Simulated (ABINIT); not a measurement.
# Quasiparticle gap of CsBH4 (F-43m) in ABINIT, part 3 of 3

Aim: the G0W0 gap of CsBH4 (F-43m) on LDA, step by step.

ABINIT 10.8.3; LDA and many-body steps on it, plane waves. Known limits of the many-body steps: not at the basis limit; no spin-orbit coupling; coarse k mesh.

So far. Step 4 (Empty states on the mesh, 2×2×2 mesh, 79 bands): On this mesh the gap is 5.297 eV. Step 5 (Screening, 2×2×2 mesh, 73 bands, screening to 106.1 eV): Local fields lower ε∞ by 14 %. On a Γ-centred mesh this coarse the value itself is usually too large, while a short band sum pulls it down.

### Step 6. Self-energy, 2×2×2 mesh, 73 bands, screening to 106.1 eV

The self-energy is evaluated for the states that the input lists, and the levels follow from it, in one-shot runs by the linearised quasiparticle equation.

This step: G0W0 on LDA, plane waves, norm-conserving pseudopotentials.

File run.abi:

```
acell 3*1.0 Angstrom
rprim 
  0.000000000000 3.665985860000 3.665985860000
  3.665985860000 0.000000000000 3.665985860000
  3.665985860000 3.665985860000 0.000000000000
ntypat 3
znucl 55 5 1
natom 6
typat 1 2 3 3 3 3
xred 
  0.000000000000 0.000000000000 0.000000000000
  0.500000000000 0.500000000000 0.500000000000
  0.596621622500 0.596621622500 0.596621622500
  0.210135132500 0.596621622500 0.596621622500
  0.596621622500 0.596621622500 0.210135132500
  0.596621622500 0.210135132500 0.596621622500
pp_dirpath "pseudos"
pseudos "Cs.upf, B.upf, H.upf"
ecut 34
ngkpt 2 2 2
nshiftk 1
shiftk 0 0 0
kptopt 1
chksymbreak 0
istwfk *1
occopt 1
irdwfk 1
optdriver 4
nband 73
gwcalctyp 0
ecutsigx 34
symsigma 1
nkptgw 2
kptgw 
  0.5000000000 0.5000000000 0.0000000000
  0.0000000000 0.0000000000 0.0000000000
bdgw 
  7 10
  6 12
ecuteps 3.9
irdscr 1
ppmodel 1
indata_prefix "in"
outdata_prefix "out"
tmpdata_prefix "tmp"
```

On the command line:

```console
$ OMP_NUM_THREADS=1 mpirun -n 4 abinit run.abi > log
```

Numbers of over 12 decimals in the logs are rounded to 6 here.

The program printed:

```text
.Version 10.8.3 of ABINIT. v10.8.2 released Aug 2026.

 Symmetries : space group F-4 3 m (#216); Bravais cF (face-center cubic)
[... echo of the input left out ...]
== DATASET  1 ==================================================================
-   mpi_nproc: 4, omp_nthreads: 1 (-1 if OMP is not activated)

--- !DatasetInfo
iteration_state: {dtset: 1, }
dimensions: {natom: 6, nkpt: 3, mband: 73, nsppol: 1, nspinor: 1, nspden: 1, mpw: 6346, }
cutoff_energies: {ecut:  34.0, pawecutdg:  -1.0, }
electrons: {nelect:   1.60000000E+01, charge:   0.00000000E+00, occopt:   1.00000000E+00, tsmear:   1.00000000E-02, }

 SIGMA: Calculation of the GW corrections

 Based on a program developped by R.W. Godby, V. Olevano, G. Onida, and L. Reining.
 Incorporated in ABINIT by V. Olevano, G.-M. Rignanese, and M. Torrent.
.Using double precision arithmetic ; gwpc =  8

[... cell and pseudopotentials left out ...]
--------------------------------------------------------------------------------

 ==== K-mesh for the wavefunctions ====
 Number of points in the irreducible wedge :     3
[... list of points left out ...]
 Together with 24 symmetry operations and time-reversal symmetry
 yields     8 points in the full Brillouin Zone.

 ==== Q-mesh for screening function ====
 Number of points in the irreducible wedge :     3
[... list of points left out ...]
 Together with 24 symmetry operations and time-reversal symmetry
 yields     8 points in the full Brillouin Zone.

 vcoul_init : cutoff-mode = AUXILIARY_FUNCTION
 q-points for optical limit:   1
     1)      0.000010    0.000020    0.000030
 setmesh: FFT mesh size selected  =    54x   54x   54
          total number of points  =       157464

 Number of electrons calculated from density =   16.0000; Expected =   16.0000
 average of density, n =  0.024061
 r_s =    2.1488
 omega_plasma =   14.9629 [eV]

 === KS Band Gaps ===
  >>>> For spin  1
   Minimum direct gap =   5.2971 [eV], located at k-point      :   0.5000  0.5000  0.0000
   Fundamental gap    =   5.2971 [eV], Top of valence bands at :   0.5000  0.5000  0.0000
                                       Bottom of conduction at :   0.5000  0.5000  0.0000
 SIGMA fundamental parameters:
 PLASMON POLE MODEL  1
 number of plane-waves for SigmaX                 6231
 number of plane-waves for SigmaC and W            259
 number of plane-waves for wavefunctions          6231
 number of bands                                    73
 number of independent spin polarizations            1
 number of spinorial components                      1
 number of k-points in IBZ                           3
 number of q-points in IBZ                           3
 number of symmetry operations                      24
 number of k-points in BZ                            8
 number of q-points in BZ                            8
 number of frequencies for dSigma/dE                 9
 frequency step for dSigma/dE [eV]                0.25
 number of omega for Sigma on real axis              0
 max omega for Sigma on real axis  [eV]           0.00
 zcut for avoiding poles [eV]                     0.10

 EPSILON^-1 parameters (SCR file):
 dimension of the eps^-1 matrix on file            259
 dimension of the eps^-1 matrix used               259
 number of plane-waves for wavefunctions          6231
 number of bands                                    73
 number of q-points in IBZ                           3
 number of frequencies                               2
 number of real frequencies                          1
 number of imag frequencies                          1

 matrix elements of self-energy operator (all in [eV])

 Perturbative Calculation

--- !SelfEnergy_ee
iteration_state: {dtset: 1, }
kpoint     : [   0.500,    0.500,    0.000, ]
spin       : 1
KS_gap     :    5.297
QP_gap     :    7.991
Delta_QP_KS:    2.694
data: !SigmaeeData |
     Band     E0 <VxcDFT>   SigX SigC(E0)      Z dSigC/dE  Sig(E)    E-E0       E
        7  -1.916 -12.132 -15.856   2.159   0.811  -0.234 -13.401  -1.269  -3.185
        8  -1.916 -12.132 -15.856   2.159   0.811  -0.234 -13.401  -1.269  -3.185
        9   3.381  -6.841  -2.774  -2.428   0.870  -0.150  -5.416   1.425   4.806
       10   5.981  -7.806  -3.071  -2.761   0.861  -0.162  -6.107   1.699   7.679

--- !SelfEnergy_ee
iteration_state: {dtset: 1, }
kpoint     : [   0.000,    0.000,    0.000, ]
spin       : 1
KS_gap     :    5.702
QP_gap     :    8.459
Delta_QP_KS:    2.757
data: !SigmaeeData |
     Band     E0 <VxcDFT>   SigX SigC(E0)      Z dSigC/dE  Sig(E)    E-E0       E
        6  -1.942 -12.060 -15.855   2.206   0.809  -0.236 -13.346  -1.286  -3.229
        7  -1.942 -12.060 -15.855   2.206   0.809  -0.236 -13.346  -1.286  -3.229
        8  -1.942 -12.060 -15.855   2.206   0.809  -0.236 -13.346  -1.286  -3.229
        9   3.759  -7.386  -3.113  -2.566   0.862  -0.161  -5.915   1.471   5.230
       10   4.778  -7.622  -3.174  -2.544   0.864  -0.157  -5.976   1.646   6.424
       11   4.778  -7.622  -3.174  -2.544   0.864  -0.157  -5.976   1.646   6.424
       12   4.778  -7.622  -3.174  -2.544   0.864  -0.157  -5.976   1.646   6.424

== END DATASET(S) ==============================================================
================================================================================

 -outvars: echo values of variables after computation  --------
           etotal      0.0000000000E+00
            nband          73
             nkpt           3
          spgroup         216
 [... the other variables as echoed above ...]

 Calculation completed.
```

Wall time 5.8 s (4 MPI ranks of Arm Neoverse V1, shared host); peak memory 0.69 GiB; 23 s of CPU time.

Numbers from this step:

```yaml
g0w0_gap_on_the_points_computed: 7.991 eV
starting_gap_on_the_mesh: 5.297 eV
k_of_the_valence_top: 0.5, 0.5, 0
k_of_the_conduction_bottom: 0.5, 0.5, 0
z_at_the_valence_top: 0.811
z_at_the_conduction_bottom: 0.87
least_direct_g0w0_gap_on_the_computed_points: 7.991 eV
```

The gap on the mesh goes from 5.30 eV to 7.99 eV, a correction of +2.69 eV.

Limits: finite bands, cutoff and mesh; no spin-orbit coupling; coarse k mesh. v1 is the top filled band, c1 the lowest empty one. The levels before and after the correction (eV, zero at the valence-band top of each column):

|  | conduction bottom | valence top |
| --- | --- | --- |
| Kohn-Sham | 5.30 | 0.00 |
| G0W0 | 7.99 | 0.00 |

|  | level | energy (eV) |
| --- | --- | --- |
| Kohn-Sham | (0.5 0.5 0) v2-v1 | 0.000 |
| Kohn-Sham | (0.5 0.5 0) c1 | 5.297 |
| Kohn-Sham | (0.5 0.5 0) c2 | 7.897 |
| G0W0 | (0.5 0.5 0) v2-v1 | 0.000 |
| G0W0 | (0.5 0.5 0) c1 | 7.991 |
| G0W0 | (0.5 0.5 0) c2 | 10.864 |

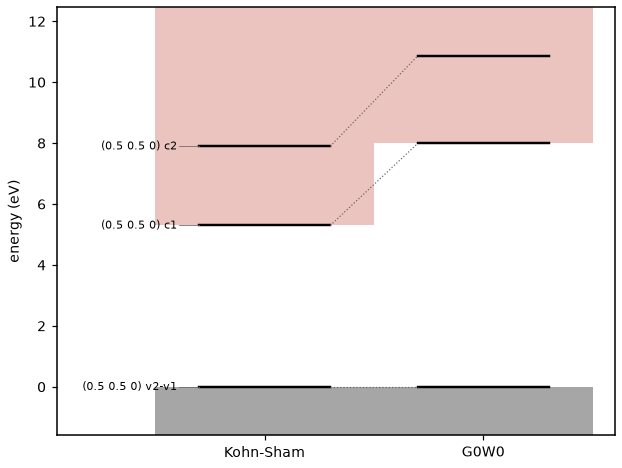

Levels before and after the correction. Shaded: valence and conduction bands.

### Step 7. Where the time went

Times are wall times on 4 MPI ranks of Arm Neoverse V1, shared host, good to a factor of about two.

| step | time | share | memory (GiB) |
| --- | --- | --- | --- |
| ground state | 23 s | 27 % | 0.44 |
| bands along the symmetry lines | 33 s | 39 % | 0.41 |
| empty states on the mesh | 17 s | 20 % | 0.37 |
| screening | 5.4 s | 6 % | 0.74 |
| self-energy | 5.8 s | 7 % | 0.69 |

### Step 8. Results

```json
{
  "LDA gap": "5.30 eV, direct",
  "G0W0 gap on the mesh": "7.99 eV",
  "GW settings": "2×2×2 mesh, 73 bands, screening to 106.1 eV, Godby-Needs plasmon pole",
  "known limits": "not at the basis limit; no spin-orbit coupling; coarse k mesh"
}
```

What this shows: G0W0 moves the gap on the mesh from 5.30 eV to 7.99 eV (+2.69 eV), with Z of 0.81 and 0.87 at the edges. Local fields lower the RPA ε∞ on this mesh from 2.75 to 2.35; a Γ-centred mesh this coarse tends to raise both, most where the direct gap is narrow, while a short band sum lowers them. Only 2 of the mesh's irreducible points were corrected, so a valley elsewhere could overtake. Bands and cutoff are finite, so the gap is not at the basis limit. The miss can reach some tenths of an eV and take either sign; the mesh is an error of its own. In the G0W0 run levels were corrected at 2 k points alone, so a gap called «on the mesh» is the least over those, and an edge elsewhere would be missed. The 2×2×2 mesh is coarse for this cell, which bears on the long-range parts of exchange and screening. The many-body steps are scalar-relativistic: spin-orbit coupling is not in them.

[Paths, hosts, dates, memory and timing lines, banners, echoed tables and standing remarks are left out of the program output.]

[Logs are printed without paths, hosts, clocks, repeated set-up lines and the standing remarks that a program may print on its own settings, such as how far it seeks lower states.]

[Runs of the session that timed out or met a known fault of the program may be left out.]

[Hosts, paths, dates, database ids (printed as entryN), source tags and the programs' standing remarks are cut or masked in the printed files.]

[G0W0 gaps are taken among the corrected bands and points alone; a level outside them can change the order at an edge.]

[Where the unnamed code stands beside ABINIT at settings called matched, ABINIT's density can come from a denser mesh and the files from another edition; pairs whose starting gaps differed by over 0.03 eV were left out, so agreement reads better than it is.]
